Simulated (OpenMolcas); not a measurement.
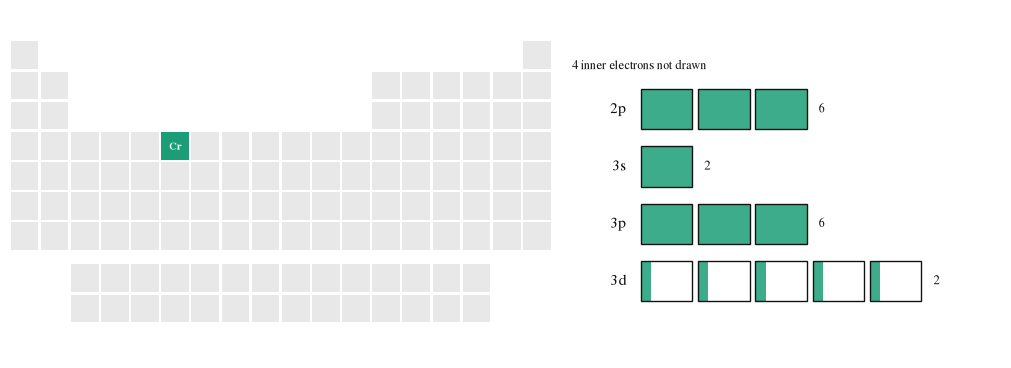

*Left, the place of chromium in the periodic table; right, the outer shells of the leading configuration of the lowest level: a box for each of the 2l + 1 orbitals, shaded by the share of the shell that is filled, with the electron count at the right.*

Cr⁴⁺: multiconfigurational calculation

Cr⁴⁺, among 4 point charges of −3 e at 1.85 Å, tetrahedron (Td), whose field is part of the energies. Computed at this level: state-averaged CASSCF, active space 2 electrons in the shell 3d, basis ANO-RCC-VDZP, DKH2 scalar Hamiltonian, spin-orbit coupling by RASSI with atomic mean-field integrals (OpenMolcas).

**The input**
```
&GATEWAY
Coord
1

Cr 0.0 0.0 0.0
Basis=ANO-RCC-VDZP
Group=NoSym
NoMove
AngMom=0.0 0.0 0.0
AMFI
XField
4 Angstrom 0
1.068098 1.068098 1.068098 -3.000000
1.068098 -1.068098 -1.068098 -3.000000
-1.068098 1.068098 -1.068098 -3.000000
-1.068098 -1.068098 1.068098 -3.000000
&SEWARD
&RASSCF
FileOrb=start.orb
Symmetry=1
Spin=3
nActEl=2 0 0
Inactive=9
Ras2=5
CIRoot=10 10 1
SDav=10
CIMx=300
Iter=120 100
PrWF=0.3
OrbListing=Nothing
MaxOrb=0
>>> COPY $Project.JobIph JOB001
&RASSCF
FileOrb=start.orb
Symmetry=1
Spin=1
nActEl=2 0 0
Inactive=9
Ras2=5
CIRoot=15 15 1
SDav=15
CIMx=300
Iter=120 100
PrWF=0.3
OrbListing=Nothing
MaxOrb=0
>>> COPY $Project.JobIph JOB002
&RASSI
NrOfJobIphs=2 10 15
1 2 3 4 5 6 7 8 9 10
1 2 3 4 5 6 7 8 9 10 11 12 13 14 15
IphNames
JOB001
JOB002
EJob
SpinOrbit
DIPRint=1.0
SOCoupling=1000.0
Subsets=2
Property=9
'ANGMOM' 1 'ANGMOM' 2 'ANGMOM' 3 'MLTPL  1' 1 'MLTPL  1' 2 'MLTPL  1' 3
'AMFI' 1 'AMFI' 2 'AMFI' 3
SOProperty=3
'ANGMOM' 1 'ANGMOM' 2 'ANGMOM' 3
```

The file start.orb holds starting orbitals from an earlier step. A driver script formed the levels outside the program, from RASSI's spin-orbit matrix and the active-space energies, averaged over the components of each term or state.

Hardware: 1 thread of Arm Neoverse V1, 24 GiB of memory available, shared host.

Command:
```bash
OMP_NUM_THREADS=1 MOLCAS_MEM=1689 MOLCAS_PROJECT=a pymolcas a.inp > a.log  # once for each step of the input, in one work folder
```

**Log (extracts)**
```
--- SEWARD ---
Basis set label: CR.ANO-RCC...5S4P2D1F.

      Electronic valence basis set:
      ------------------
      Associated Effective Charge  24.000000 au
      Associated Actual Charge     24.000000 au
      Nuclear Model: Point charge

      Shell  nPrim  nBasis  Cartesian Spherical Contaminant
         s      21       5        X
         p      15       4        X
         d      10       2                 X
         f       6       1                 X
                  Relativistic Douglas-Kroll-Hess integrals:
                    - DKH order of Hamiltonian: 2
                    - DKH order of Properties : 0
                  Atomic mean-field integrals
--- RASSCF ---
Wave function specifications:
      -----------------------------

      Number of closed shell electrons          18
      Number of electrons in active shells       2
      Max number of holes in RAS1 space          0
      Max nr of electrons in RAS3 space          0
      Number of inactive orbitals                9
      Number of active orbitals                  5
      Number of secondary orbitals              20
      Spin quantum number                      1.0
      State symmetry                             1
Orbital specifications:
      -----------------------

      Symmetry species                           1
                                                 a
      Frozen orbitals                            0
      Inactive orbitals                          9
      Active orbitals                            5
      RAS1 orbitals                              0
      RAS2 orbitals                              5
      RAS3 orbitals                              0
      Secondary orbitals                        20
      Deleted orbitals                           0
      Number of basis functions                 34
      Number of CSFs                            10
      Number of root(s) required                10
      Iter CI   SX   CI       RASSCF       Energy    max ROT     max BLB   max BLB  Level Ln srch  Step   QN
          iter iter root      energy       change     param      element    value   shift minimum  type update
 Nr of preliminary CI iterations:   1
      Total energies have been shifted. Add                -1000.00 au
        1   1    8    0   -59.26842637    0.00E+00  -2.88E-01*   8  21 1 -5.95E-01*  0.00   0.00    SX    NO
        2   1    8    0   -59.69636359   -4.28E-01*  3.27E-02    7  20 1  1.75E-01*  0.21   0.00    SX    NO
        3   1    7    0   -59.70850797   -1.21E-02* -1.99E-02    7  20 1 -2.29E-02*  0.14   0.00    SX    NO
        4   1    7    0   -59.70939595   -8.88E-04*  1.12E-02    9  22 1  1.26E-02*  0.17   0.00    SX    NO
        5   1    7    0   -59.70953616   -1.40E-04* -4.08E-03    8  21 1 -4.38E-03*  0.16   0.70    QN   YES
        6   1    6    0   -59.70957038   -3.42E-05* -1.51E-04    9  10 1  2.78E-04*  0.16   1.01    QN   YES
        7   1    5    0   -59.70957052   -1.41E-07*  4.27E-05    9  10 1  1.03E-04*  0.16   0.97    QN   YES
        8   1    5    0   -59.70957054   -1.71E-08* -7.06E-06    9  10 1  1.92E-05   0.16   1.20    QN   YES
        9   1    2    0   -59.70957054   -6.01E-10  -2.27E-07    6  16 1 -9.24E-07   0.16   1.01    QN   YES
      Convergence after  9 iterations
       10   1    2    0   -59.70957054    9.09E-13  -2.27E-07    6  16 1 -1.08E-07   0.16   1.01    QN   YES
      Natural orbitals and occupation numbers for root  1
      sym 1:  -0.000000  -0.000000   1.000000  -0.000000   1.000000
      Natural orbitals and occupation numbers for root  2
      sym 1:   0.777804  -0.000000   0.777804   0.222196   0.222196
      Natural orbitals and occupation numbers for root  3
      sym 1:   0.448762  -0.000000   0.551238   0.551238   0.448762
::    RASSCF root number  1 Total energy:  -1059.74998536
::    RASSCF root number  2 Total energy:  -1059.73788860
::    RASSCF root number  3 Total energy:  -1059.73788860
::    RASSCF root number  4 Total energy:  -1059.73788860
::    RASSCF root number  5 Total energy:  -1059.72840336
::    RASSCF root number  6 Total energy:  -1059.72840336
::    RASSCF root number  7 Total energy:  -1059.72840336
::    RASSCF root number  8 Total energy:  -1059.64894804
::    RASSCF root number  9 Total energy:  -1059.64894804
::    RASSCF root number 10 Total energy:  -1059.64894804
--- RASSCF ---
Wave function specifications:
      -----------------------------

      Number of closed shell electrons          18
      Number of electrons in active shells       2
      Max number of holes in RAS1 space          0
      Max nr of electrons in RAS3 space          0
      Number of inactive orbitals                9
      Number of active orbitals                  5
      Number of secondary orbitals              20
      Spin quantum number                      0.0
      State symmetry                             1
Orbital specifications:
      -----------------------

      Symmetry species                           1
                                                 a
      Frozen orbitals                            0
      Inactive orbitals                          9
      Active orbitals                            5
      RAS1 orbitals                              0
      RAS2 orbitals                              5
      RAS3 orbitals                              0
      Secondary orbitals                        20
      Deleted orbitals                           0
      Number of basis functions                 34
      Number of CSFs                            15
      Number of root(s) required                15
      Iter CI   SX   CI       RASSCF       Energy    max ROT     max BLB   max BLB  Level Ln srch  Step   QN
          iter iter root      energy       change     param      element    value   shift minimum  type update
 Nr of preliminary CI iterations:   1
      Total energies have been shifted. Add                -1000.00 au
        1   1    7    0   -59.62525507    0.00E+00  -1.67E-02   14  27 1 -8.30E-03*  0.16   0.00    SX    NO
        2   1    7    0   -59.62591506   -6.60E-04*  3.44E-03    9  21 1 -9.13E-03*  0.15   0.00    SX    NO
        3   1    6    0   -59.62596380   -4.87E-05* -1.66E-03    9  21 1  2.36E-03*  0.15   0.00    SX    NO
        4   1    6    0   -59.62597074   -6.93E-06*  7.04E-04    9  21 1 -1.03E-03*  0.15   0.00    SX    NO
        5   1    6    0   -59.62597182   -1.09E-06* -2.12E-04    9  21 1  3.87E-04*  0.15   0.71    QN   YES
        6   1    4    0   -59.62597203   -2.09E-07* -2.40E-06    9  13 1 -6.89E-06   0.15   1.00    QN   YES
        7   1    3    0   -59.62597203   -9.96E-11  -8.58E-07    9  13 1 -2.34E-06   0.15   1.27    QN   YES
      Convergence after  7 iterations
        8   1    3    0   -59.62597203   -9.55E-12  -8.58E-07    6  16 1  2.49E-07   0.15   1.27    QN   YES
      Natural orbitals and occupation numbers for root  1
      sym 1:   0.000025   0.190997   0.806784   0.195410   0.806784
      Natural orbitals and occupation numbers for root  2
      sym 1:   0.062212   0.066625   0.806784   0.257597   0.806784
      Natural orbitals and occupation numbers for root  3
      sym 1:   0.514573   0.063887   0.346956   0.446398   0.628185
::    RASSCF root number  1 Total energy:  -1059.67115867
::    RASSCF root number  2 Total energy:  -1059.67115867
::    RASSCF root number  3 Total energy:  -1059.66108920
::    RASSCF root number  4 Total energy:  -1059.66108920
::    RASSCF root number  5 Total energy:  -1059.66108920
::    RASSCF root number  6 Total energy:  -1059.62984633
::    RASSCF root number  7 Total energy:  -1059.62635215
::    RASSCF root number  8 Total energy:  -1059.62635215
::    RASSCF root number  9 Total energy:  -1059.62635215
::    RASSCF root number 10 Total energy:  -1059.62125434
::    RASSCF root number 11 Total energy:  -1059.62125434
::    RASSCF root number 12 Total energy:  -1059.61778524
::    RASSCF root number 13 Total energy:  -1059.61778524
::    RASSCF root number 14 Total energy:  -1059.61778524
::    RASSCF root number 15 Total energy:  -1059.45922834
--- RASSI ---
SPIN-FREE ENERGIES:
  (Shifted by EMIN (a.u.) =      -1059.7499853567)

 SF State       Relative EMIN(au)   Rel lowest level(eV)    D:o, cm**(-1)      L_eff

     1             0.0000000000        0.0000000000              0.0000         3.0
     2             0.0120967561        0.3291695024           2654.9311         3.0
     3             0.0120967561        0.3291695024           2654.9311         3.0
     4             0.0120967561        0.3291695024           2654.9311         3.0
     5             0.0215819934        0.5872759588           4736.7000         3.0
     6             0.0215819934        0.5872759588           4736.7000         3.0
     7             0.0215819934        0.5872759588           4736.7000         3.0
    11             0.0788266891        2.1449834848          17300.4585         2.2
    12             0.0788266891        2.1449834848          17300.4585         2.2
    13             0.0888961543        2.4189875891          19510.4507         2.1
    14             0.0888961543        2.4189875891          19510.4507         2.1
    15             0.0888961543        2.4189875891          19510.4507         2.1
    10             0.1010373159        2.7493654284          22175.1277         1.0
     8             0.1010373159        2.7493654284          22175.1277         1.0
     9             0.1010373159        2.7493654284          22175.1277         1.0
    16             0.1201390252        3.2691494174          26367.4683         4.0
    17             0.1236332031        3.3642308413          27134.3517         4.0
    18             0.1236332031        3.3642308413          27134.3517         4.0
    19             0.1236332031        3.3642308413          27134.3517         4.0
    20             0.1287310164        3.5029494088          28253.1924         3.9
    21             0.1287310164        3.5029494088          28253.1924         3.9
    22             0.1322001173        3.5973484534          29014.5720         3.9
    23             0.1322001173        3.5973484534          29014.5720         3.9
    24             0.1322001173        3.5973484534          29014.5720         3.9
    25             0.2907570161        7.9119014691          63813.7889         0.1
     Dipole printing threshold changed to   1.00000000E+00

++ Dipole transition strengths (spin-free states):
   -----------------------------------------------
     for osc. strength at least  1.00000000E+00

  ( Max oscillator strength is only    1.1691052585750828E-005 )
--
Eigenvalues of complex Hamiltonian:
   -----------------------------------
  (Shifted by EMIN (a.u.) =      -1059.7499853567)

 SO State       Relative EMIN(au)   Rel lowest level(eV)    D:o, cm**(-1)     J-value

     1            -0.0004185847        0.0000000000              0.0000         2.4
     2            -0.0004185847        0.0000000000              0.0000         2.4
     3            -0.0004185847        0.0000000000              0.0000         2.4
     4             0.0113396969        0.3199591423           2580.6445         2.4
     5             0.0116609272        0.3287002640           2651.1464         2.2
     6             0.0116609272        0.3287002640           2651.1464         2.3
     7             0.0118201973        0.3330342243           2686.1022         2.6
     8             0.0118201973        0.3330342243           2686.1022         2.5
     9             0.0118201973        0.3330342243           2686.1022         2.5
    10             0.0122620967        0.3450589216           2783.0879         2.7
    11             0.0122620967        0.3450589216           2783.0879         2.5
    12             0.0122620967        0.3450589216           2783.0879         2.5
    13             0.0206801054        0.5741246067           4630.6272         2.4
    14             0.0206801054        0.5741246067           4630.6272         2.4
    15             0.0206801054        0.5741246067           4630.6272         2.4
    16             0.0211491619        0.5868882858           4733.5733         2.8
    17             0.0211491619        0.5868882858           4733.5733         2.6
    18             0.0229081111        0.6347517319           5119.6180         2.6
    19             0.0229081111        0.6347517319           5119.6180         3.0
    20             0.0229081111        0.6347517319           5119.6180         3.3
    21             0.0238277193        0.6597755439           5321.4486         3.2
    22             0.0787366639        2.1539240451          17372.5690         2.1
    23             0.0787366639        2.1539240451          17372.5690         1.3
    24             0.0885824160        2.4218406080          19533.4618         1.2
    25             0.0885824160        2.4218406080          19533.4618         1.8
    26             0.0885824160        2.4218406080          19533.4618         1.8
    27             0.0994519346        2.7176152760          21919.0454         0.1
    28             0.1002807145        2.7401675264          22100.9416         1.0
    29             0.1002807145        2.7401675264          22100.9416         0.6
    30             0.1002807145        2.7401675264          22100.9416         0.6
    31             0.1019636234        2.7859618095          22470.2974         1.9
    32             0.1019636234        2.7859618095          22470.2974         1.2
    33             0.1021681553        2.7915274064          22515.1869         1.8
    34             0.1021681553        2.7915274064          22515.1869         1.0
    35             0.1021681553        2.7915274064          22515.1869         1.8
    36             0.1201645948        3.2812354733          26464.9489         3.2
    37             0.1236554053        3.3762252674          27231.0932         3.1
    38             0.1236554053        3.3762252674          27231.0932         3.7
    39             0.1236554053        3.3762252674          27231.0932         2.6
    40             0.1287633946        3.5152207352          28352.1673         2.7
    41             0.1287633946        3.5152207352          28352.1673         3.4
Weights of the five most important spin-orbit-free states for each spin-orbit state.

 SO State  Total energy (au)           Spin-free states, spin, and weights
 -------------------------------------------------------------------------------------------------------
    1        -0.000419       1 1.0  0.9676    3 1.0  0.0153    4 1.0  0.0143    2 1.0  0.0022   14 0.0  0.0001
    2        -0.000419       1 1.0  0.9676    2 1.0  0.0148    4 1.0  0.0138    3 1.0  0.0033   15 0.0  0.0002
    3        -0.000419       1 1.0  0.9676    2 1.0  0.0149    3 1.0  0.0132    4 1.0  0.0038   13 0.0  0.0002
    4         0.011340       3 1.0  0.3333    2 1.0  0.3333    4 1.0  0.3333    1 1.0  0.0000    7 1.0  0.0000
    5         0.011661       2 1.0  0.3708    3 1.0  0.2802    4 1.0  0.2673    7 1.0  0.0306    6 1.0  0.0287
    6         0.011661       4 1.0  0.3449    3 1.0  0.3320    2 1.0  0.2414    5 1.0  0.0324    6 1.0  0.0252
    7         0.011820       4 1.0  0.4533    3 1.0  0.3389    2 1.0  0.1474    1 1.0  0.0319    7 1.0  0.0128
    8         0.011820       4 1.0  0.4653    2 1.0  0.3359    3 1.0  0.1384    1 1.0  0.0319    5 1.0  0.0142
    9         0.011820       3 1.0  0.4623    2 1.0  0.4562    1 1.0  0.0319    4 1.0  0.0210    7 1.0  0.0128
   10         0.012262       4 1.0  0.5104    3 1.0  0.3453    2 1.0  0.1249    7 1.0  0.0073    6 1.0  0.0069
   11         0.012262       2 1.0  0.4179    3 1.0  0.3878    4 1.0  0.1750    6 1.0  0.0086    5 1.0  0.0057
   12         0.012262       2 1.0  0.4379    4 1.0  0.2952    3 1.0  0.2475    5 1.0  0.0085    7 1.0  0.0070
```

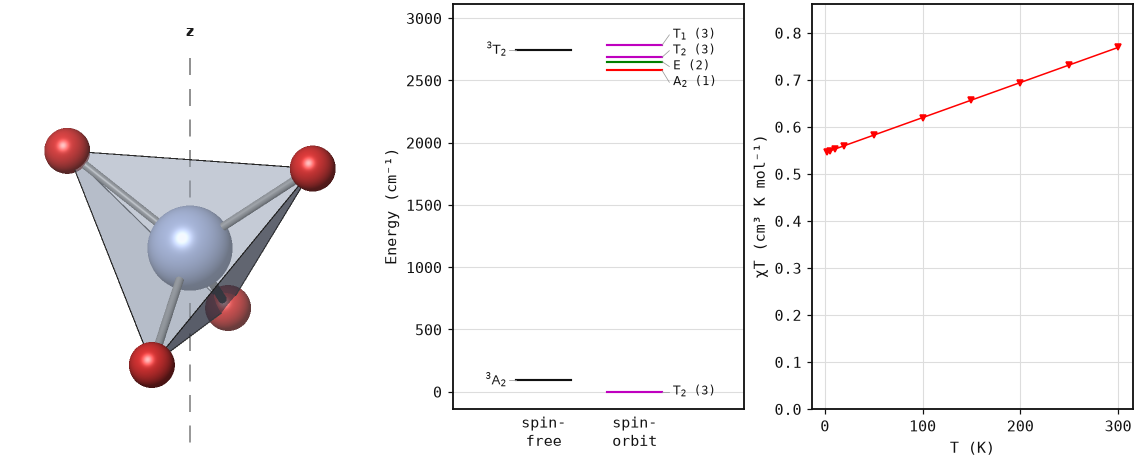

*Cr⁴⁺ (3d²) among 4 point charges of −3 e at 1.85 Å, arranged as: tetrahedron (Td), with its levels and susceptibility. Labels give the representation in O, Td, D4 or D3 as the site allows (double group for half-integer spin) where it could be assigned and, in brackets, the degeneracy; spin-free states, where drawn, share the zero of the spin-orbit levels. Powder susceptibility by Van Vleck's formula.*

The ground level is T₂, 3-fold degenerate, 100 % from states of spin multiplicity 3. The next level lies at 2,580 cm⁻¹ (A₂). The lowest spin-free state is ³A₂, from the free-ion F term; of the same spin there follows at 2,650 cm⁻¹ (³T₂) above it. A ligand-field fit to the spin-free states gives |10Dq| = 2,740 cm⁻¹, B = 1,260 and C = 4,730 cm⁻¹ (rms misfit 70 cm⁻¹). χT is 0.547 cm³ K mol⁻¹ at 2 K and 0.769 at 300 K, an effective moment of 2.48 μB.

**Summary**

- outcome: converged
- energy of the lowest spin-free term: −1059.74999 hartree
- energy of the lowest spin-orbit level: −1059.75040 hartree
- largest spread among components of a term: 0.0 cm⁻¹
- wall time: 5.3 s

**Notes**

Without dynamic correlation the splittings between terms come out too large, often by 20 to 50 %. To bear in mind: point charges lack covalency, field too small at true ligand charges.
